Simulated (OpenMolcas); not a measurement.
## Multiconfigurational calculation, with input and output: Ni²⁺

System: Ni²⁺, among 6 point charges of −1.3 e at 2.01 Å, octahedron (Oh), whose field is part of the energies.
Method: state-averaged CASSCF, active space 8 electrons in the shell 3d, basis ANO-RCC-VDZP, DKH2 scalar Hamiltonian, spin-orbit coupling by RASSI with atomic mean-field integrals (OpenMolcas).

### Input file
```
&GATEWAY
Coord
1

Ni 0.0 0.0 0.0
Basis=ANO-RCC-VDZP
Group=XYZ
NoMove
AngMom=0.0 0.0 0.0
AMFI
XField
3 Angstrom 0
2.010000 0.000000 0.000000 -1.300000
0.000000 2.010000 0.000000 -1.300000
0.000000 0.000000 2.010000 -1.300000
&SEWARD
&RASSCF
FileOrb=start.orb
Symmetry=1
Spin=3
nActEl=8 0 0
Inactive=3 6
Ras2=5 0
CIRoot=10 10 1
SDav=10
CIMx=300
Iter=120 100
PrWF=0.3
OrbListing=Nothing
MaxOrb=0
>>> COPY $Project.JobIph JOB001
&RASSCF
FileOrb=start.orb
Symmetry=1
Spin=1
nActEl=8 0 0
Inactive=3 6
Ras2=5 0
CIRoot=15 15 1
SDav=15
CIMx=300
Iter=120 100
PrWF=0.3
OrbListing=Nothing
MaxOrb=0
>>> COPY $Project.JobIph JOB002
&RASSI
NrOfJobIphs=2 10 15
1 2 3 4 5 6 7 8 9 10
1 2 3 4 5 6 7 8 9 10 11 12 13 14 15
IphNames
JOB001
JOB002
EJob
SpinOrbit
DIPRint=1.0
SOCoupling=1000.0
Subsets=2
Property=9
'ANGMOM' 1 'ANGMOM' 2 'ANGMOM' 3 'MLTPL  1' 1 'MLTPL  1' 2 'MLTPL  1' 3
'AMFI' 1 'AMFI' 2 'AMFI' 3
SOProperty=3
'ANGMOM' 1 'ANGMOM' 2 'ANGMOM' 3
```

The file start.orb holds starting orbitals from an earlier step. A driver script formed the levels outside the program, from RASSI's spin-orbit matrix and the active-space energies, averaged over the components of each term or state.

Hardware: 1 CPU thread, shared host.

Run as:
```bash
OMP_NUM_THREADS=1 MOLCAS_MEM=1689 MOLCAS_PROJECT=a pymolcas a.inp > a.log  # once for each step of the input, in one work folder
```

### Output (extracts)
```
--- SEWARD ---
Basis set label: NI.ANO-RCC...5S4P2D1F.

      Electronic valence basis set:
      ------------------
      Associated Effective Charge  28.000000 au
      Associated Actual Charge     28.000000 au
      Nuclear Model: Point charge

      Shell  nPrim  nBasis  Cartesian Spherical Contaminant
         s      21       5        X
         p      15       4        X
         d      10       2                 X
         f       6       1                 X
                  Relativistic Douglas-Kroll-Hess integrals:
                    - DKH order of Hamiltonian: 2
                    - DKH order of Properties : 0
                  Atomic mean-field integrals
--- RASSCF ---
Wave function specifications:
      -----------------------------

      Number of closed shell electrons          18
      Number of electrons in active shells       8
      Max number of holes in RAS1 space          0
      Max nr of electrons in RAS3 space          0
      Number of inactive orbitals                9
      Number of active orbitals                  5
      Number of secondary orbitals              20
      Spin quantum number                      1.0
      State symmetry                             1
Orbital specifications:
      -----------------------

      Symmetry species                           1   2
                                                ag  au
      Frozen orbitals                            0   0
      Inactive orbitals                          3   6
      Active orbitals                            5   0
      RAS1 orbitals                              0   0
      RAS2 orbitals                              5   0
      RAS3 orbitals                              0   0
      Secondary orbitals                         7  13
      Deleted orbitals                           0   0
      Number of basis functions                 15  19
      Number of CSFs                            10
      Number of root(s) required                10
      Iter CI   SX   CI       RASSCF       Energy    max ROT     max BLB   max BLB  Level Ln srch  Step   QN
          iter iter root      energy       change     param      element    value   shift minimum  type update
 Nr of preliminary CI iterations:   1
      Total energies have been shifted. Add                -1000.00 au
        1   1    6    0  -522.18828584    0.00E+00  -9.13E-02    8  15 1  3.31E-01*  0.00   0.00    SX    NO
        2   1    6    0  -522.20936127   -2.11E-02*  6.45E-02    5  11 2  2.87E-01*  0.31   0.00    SX    NO
        3   1    6    0  -522.23386364   -2.45E-02* -5.25E-02    5  11 2 -2.09E-01*  0.04   0.00    SX    NO
        4   1    6    0  -522.23873158   -4.87E-03*  4.64E-02    5  11 2  1.84E-01*  0.26   0.00    SX    NO
        5   1    5    0  -522.24810010   -9.37E-03* -1.89E-02    5  11 2 -1.55E-01*  0.07   0.56    LS   YES
        6   1    5    0  -522.26555959   -1.75E-02* -1.71E-03    5  11 2 -1.64E-02*  0.14   1.09    QN   YES
        7   1    4    0  -522.26569659   -1.37E-04* -1.06E-04    4  10 2 -8.54E-04*  0.15   1.03    QN   YES
        8   1    3    0  -522.26569697   -3.88E-07*  3.67E-05    7  14 1 -1.12E-04*  0.15   1.19    QN   YES
        9   1    3    0  -522.26569699   -2.10E-08*  5.35E-06    5  11 2  2.28E-05   0.15   1.10    QN   YES
       10   1    3    0  -522.26569699   -5.42E-10  -9.63E-07    6  12 2  5.56E-06   0.15   1.14    QN   YES
      Convergence after 10 iterations
       11   1    3    0  -522.26569699   -1.61E-11  -9.63E-07    8  15 1  3.32E-07   0.15   1.14    QN   YES
      Natural orbitals and occupation numbers for root  1
      sym 1:   2.000000   2.000000   1.000000   2.000000   1.000000
      Natural orbitals and occupation numbers for root  2
      sym 1:   1.085418   2.000000   1.085418   1.914582   1.914582
      Natural orbitals and occupation numbers for root  3
      sym 1:   1.981582   1.981582   1.018418   2.000000   1.018418
::    RASSCF root number  1 Total energy:  -1522.30791198
::    RASSCF root number  2 Total energy:  -1522.29483092
::    RASSCF root number  3 Total energy:  -1522.29483092
::    RASSCF root number  4 Total energy:  -1522.29483092
::    RASSCF root number  5 Total energy:  -1522.28453357
::    RASSCF root number  6 Total energy:  -1522.28453357
::    RASSCF root number  7 Total energy:  -1522.28453357
::    RASSCF root number  8 Total energy:  -1522.20365483
::    RASSCF root number  9 Total energy:  -1522.20365483
::    RASSCF root number 10 Total energy:  -1522.20365483
--- RASSCF ---
Wave function specifications:
      -----------------------------

      Number of closed shell electrons          18
      Number of electrons in active shells       8
      Max number of holes in RAS1 space          0
      Max nr of electrons in RAS3 space          0
      Number of inactive orbitals                9
      Number of active orbitals                  5
      Number of secondary orbitals              20
      Spin quantum number                      0.0
      State symmetry                             1
Orbital specifications:
      -----------------------

      Symmetry species                           1   2
                                                ag  au
      Frozen orbitals                            0   0
      Inactive orbitals                          3   6
      Active orbitals                            5   0
      RAS1 orbitals                              0   0
      RAS2 orbitals                              5   0
      RAS3 orbitals                              0   0
      Secondary orbitals                         7  13
      Deleted orbitals                           0   0
      Number of basis functions                 15  19
      Number of CSFs                            15
      Number of root(s) required                15
      Iter CI   SX   CI       RASSCF       Energy    max ROT     max BLB   max BLB  Level Ln srch  Step   QN
          iter iter root      energy       change     param      element    value   shift minimum  type update
 Nr of preliminary CI iterations:   1
      Total energies have been shifted. Add                -1000.00 au
        1   1    3    0  -522.18098632    0.00E+00  -3.32E-03    4  11 1 -1.13E-02*  0.15   0.00    SX    NO
        2   1    5    0  -522.18105139   -6.51E-05* -2.30E-03    6  12 2 -1.10E-02*  0.14   0.00    SX    NO
        3   1    5    0  -522.18106420   -1.28E-05*  2.22E-03    6  12 2  8.05E-03*  0.15   0.00    SX    NO
        4   1    5    0  -522.18107399   -9.79E-06* -2.00E-03    6  12 2 -7.67E-03*  0.14   0.00    SX    NO
        5   1    5    0  -522.18108155   -7.56E-06* -9.50E-04    6  12 2  6.92E-03*  0.15   0.52    LS   YES
        6   1    3    0  -522.18111929   -3.77E-05*  8.42E-06    8  15 1 -4.18E-05   0.14   1.00    QN   YES
        7   1    3    0  -522.18111930   -1.88E-09   1.32E-06    6  12 2 -7.73E-06   0.14   1.12    QN   YES
      Convergence after  7 iterations
        8   1    3    0  -522.18111930   -4.59E-11   1.32E-06    6  12 2 -6.30E-07   0.14   1.12    QN   YES
      Natural orbitals and occupation numbers for root  1
      sym 1:   1.850651   1.986648   1.207357   1.747987   1.207357
      Natural orbitals and occupation numbers for root  2
      sym 1:   1.975537   1.736876   1.207357   1.872873   1.207357
      Natural orbitals and occupation numbers for root  3
      sym 1:   1.995681   1.695373   1.312057   1.646736   1.350152
::    RASSCF root number  1 Total energy:  -1522.22649365
::    RASSCF root number  2 Total energy:  -1522.22649365
::    RASSCF root number  3 Total energy:  -1522.21763557
::    RASSCF root number  4 Total energy:  -1522.21763557
::    RASSCF root number  5 Total energy:  -1522.21763557
::    RASSCF root number  6 Total energy:  -1522.18364083
::    RASSCF root number  7 Total energy:  -1522.18089653
::    RASSCF root number  8 Total energy:  -1522.18089653
::    RASSCF root number  9 Total energy:  -1522.18089653
::    RASSCF root number 10 Total energy:  -1522.17627475
::    RASSCF root number 11 Total energy:  -1522.17627475
::    RASSCF root number 12 Total energy:  -1522.17346257
::    RASSCF root number 13 Total energy:  -1522.17346257
::    RASSCF root number 14 Total energy:  -1522.17346257
::    RASSCF root number 15 Total energy:  -1522.01162783
--- RASSI ---
SPIN-FREE ENERGIES:
  (Shifted by EMIN (a.u.) =      -1522.3079119806)

 SF State       Relative EMIN(au)   Rel lowest level(eV)    D:o, cm**(-1)      L_eff

     1             0.0000000000        0.0000000000              0.0000         3.0
     2             0.0130810596        0.3559537646           2870.9607         3.0
     3             0.0130810596        0.3559537646           2870.9607         3.0
     4             0.0130810596        0.3559537646           2870.9607         3.0
     5             0.0233784061        0.6361588373           5130.9671         3.0
     6             0.0233784061        0.6361588373           5130.9671         3.0
     7             0.0233784061        0.6361588373           5130.9671         3.0
    11             0.0814183343        2.2155057413          17869.2589         2.2
    12             0.0814183343        2.2155057413          17869.2589         2.2
    13             0.0902764093        2.4565462434          19813.3817         2.0
    14             0.0902764093        2.4565462434          19813.3817         2.0
    15             0.0902764093        2.4565462434          19813.3817         2.0
    10             0.1042571538        2.8369816808          22881.8004         1.0
     8             0.1042571538        2.8369816808          22881.8004         1.0
     9             0.1042571538        2.8369816808          22881.8004         1.0
    16             0.1242711555        3.3815904112          27274.3660         4.0
    17             0.1270154508        3.4562664907          27876.6692         4.0
    18             0.1270154508        3.4562664907          27876.6692         4.0
    19             0.1270154508        3.4562664907          27876.6692         4.0
    20             0.1316372332        3.5820315983          28891.0332         3.9
    21             0.1316372332        3.5820315983          28891.0332         3.9
    22             0.1344494137        3.6585549279          29508.2355         4.0
    23             0.1344494137        3.6585549279          29508.2355         4.0
    24             0.1344494137        3.6585549279          29508.2355         4.0
    25             0.2962841472        8.0623023684          65026.8540         0.1
     Dipole printing threshold changed to   1.00000000E+00
Eigenvalues of complex Hamiltonian:
   -----------------------------------
  (Shifted by EMIN (a.u.) =      -1522.3079119806)

 SO State       Relative EMIN(au)   Rel lowest level(eV)    D:o, cm**(-1)     J-value

     1            -0.0014120787        0.0000000000              0.0000         2.8
     2            -0.0014120787        0.0000000000              0.0000         3.0
     3            -0.0014120787        0.0000000000              0.0000         2.8
     4             0.0103805015        0.3208924549           2588.1722         2.9
     5             0.0103805015        0.3208924549           2588.1722         3.2
     6             0.0113039353        0.3460203677           2790.8425         2.2
     7             0.0113039353        0.3460203677           2790.8425         3.2
     8             0.0113039353        0.3460203677           2790.8425         3.3
     9             0.0142641329        0.4265714488           3440.5308         2.3
    10             0.0142641329        0.4265714488           3440.5308         2.3
    11             0.0142641329        0.4265714488           3440.5308         2.3
    12             0.0146261907        0.4364235427           3519.9933         2.4
    13             0.0186274640        0.5453037356           4398.1712         3.2
    14             0.0219674114        0.6361883337           5131.2050         2.6
    15             0.0219674114        0.6361883337           5131.2050         2.7
    16             0.0219674114        0.6361883337           5131.2050         2.7
    17             0.0263228249        0.7547051724           6087.1077         2.1
    18             0.0263228249        0.7547051724           6087.1077         2.1
    19             0.0263228249        0.7547051724           6087.1077         1.8
    20             0.0270958864        0.7757412474           6256.7751         1.7
    21             0.0270958864        0.7757412474           6256.7751         1.9
    22             0.0810544984        2.2440298808          18099.3216         1.6
    23             0.0810544984        2.2440298808          18099.3216         1.7
    24             0.0890059493        2.4603998837          19844.4634         1.8
    25             0.0890059493        2.4603998837          19844.4634         1.1
    26             0.0890059493        2.4603998837          19844.4634         1.8
    27             0.1034786743        2.8542227920          23020.8593         1.3
    28             0.1034786743        2.8542227920          23020.8593         1.8
    29             0.1042667132        2.8756664225          23193.8139         1.8
    30             0.1042667132        2.8756664225          23193.8139         1.0
    31             0.1042667132        2.8756664225          23193.8139         1.8
    32             0.1058125584        2.9177310142          23533.0877         0.6
    33             0.1058125584        2.9177310142          23533.0877         0.6
    34             0.1058125584        2.9177310142          23533.0877         1.0
    35             0.1070564541        2.9515791408          23806.0912         0.0
    36             0.1243681490        3.4226543572          27605.5691         3.2
    37             0.1271030341        3.4970743710          28205.8070         3.7
    38             0.1271030341        3.4970743710          28205.8070         1.7
    39             0.1271030341        3.4970743710          28205.8070         3.8
    40             0.1317626264        3.6238683383          29228.4693         2.8
    41             0.1317626264        3.6238683383          29228.4693         3.4
Weights of the five most important spin-orbit-free states for each spin-orbit state.

 SO State  Total energy (au)           Spin-free states, spin, and weights
 -------------------------------------------------------------------------------------------------------
    1        -0.001412       1 1.0  0.9167    2 1.0  0.0397    3 1.0  0.0212    4 1.0  0.0206    6 1.0  0.0005
    2        -0.001412       1 1.0  0.9167    3 1.0  0.0406    4 1.0  0.0380    2 1.0  0.0028    7 1.0  0.0006
    3        -0.001412       1 1.0  0.9167    2 1.0  0.0390    4 1.0  0.0229    3 1.0  0.0196    6 1.0  0.0004
    4         0.010381       4 1.0  0.5569    2 1.0  0.2022    3 1.0  0.1366    7 1.0  0.0527    6 1.0  0.0486
    5         0.010381       3 1.0  0.4605    2 1.0  0.3949    5 1.0  0.0669    4 1.0  0.0402    6 1.0  0.0201
    6         0.011304       4 1.0  0.4427    3 1.0  0.4300    7 1.0  0.0426    5 1.0  0.0411    2 1.0  0.0356
    7         0.011304       4 1.0  0.4532    2 1.0  0.4304    5 1.0  0.0454    6 1.0  0.0423    3 1.0  0.0247
    8         0.011304       3 1.0  0.4536    2 1.0  0.4423    7 1.0  0.0451    6 1.0  0.0414    4 1.0  0.0124
    9         0.014264       3 1.0  0.4075    4 1.0  0.4044    1 1.0  0.0810    2 1.0  0.0485    5 1.0  0.0269
   10         0.014264       2 1.0  0.3967    4 1.0  0.3940    1 1.0  0.0810    3 1.0  0.0696    6 1.0  0.0273
   11         0.014264       2 1.0  0.4151    3 1.0  0.3832    1 1.0  0.0810    4 1.0  0.0620    6 1.0  0.0260
   12         0.014626       3 1.0  0.3333    4 1.0  0.3333    2 1.0  0.3333    1 1.0  0.0000    7 1.0  0.0000
```

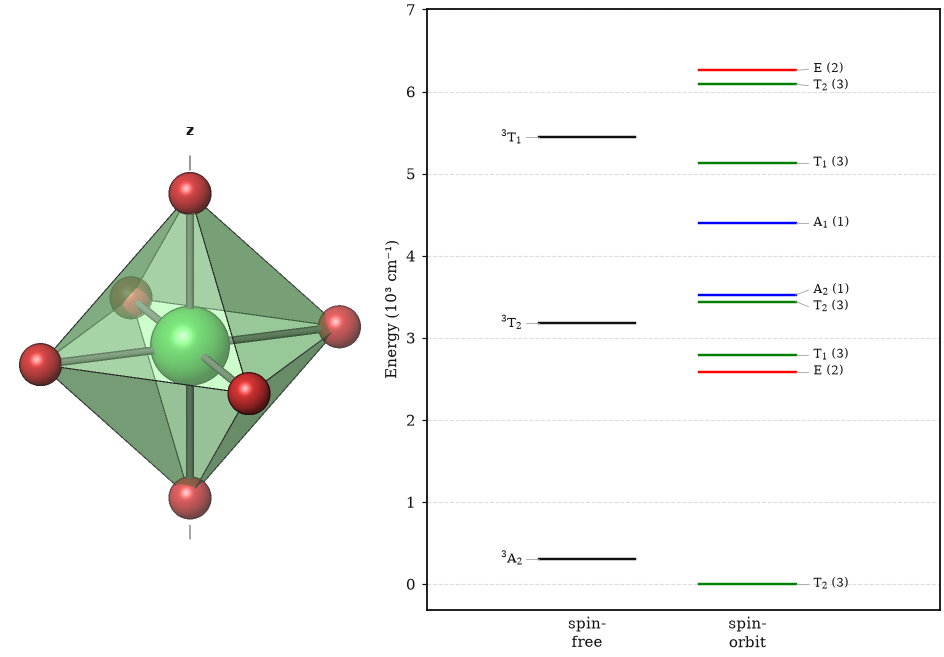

*Ni²⁺ (3d⁸) among 6 point charges of −1.3 e at 2.01 Å, arranged as: octahedron (Oh), with its levels. Labels give the representation in O, Td, D4 or D3 as the site allows (double group for half-integer spin) where it could be assigned and, in brackets, the degeneracy; spin-free states, where drawn, share the zero of the spin-orbit levels.*

The ground level is T₂, 3-fold degenerate, 100 % from states of spin multiplicity 3. The next level lies at 2,590 cm⁻¹ (E). The lowest spin-free state is ³A₂, from the free-ion F term; of the same spin there follow at 2,870 cm⁻¹ (³T₂) and 5,130 cm⁻¹ (³T₁) above it. A ligand-field fit to the spin-free states gives |10Dq| = 2,720 cm⁻¹, B = 1,290 and C = 4,740 cm⁻¹ (rms misfit 80 cm⁻¹).

### Results in brief

- outcome: converged
- energy of the lowest spin-free term: −1522.30791 hartree
- energy of the lowest spin-orbit level: −1522.30932 hartree
- largest spread among components of a term: 0.0 cm⁻¹
- wall time: 5.1 s

### Notes

Without dynamic correlation the splittings between terms come out too large, often by 20 to 50 %. To bear in mind: point charges lack covalency, field too small at true ligand charges.
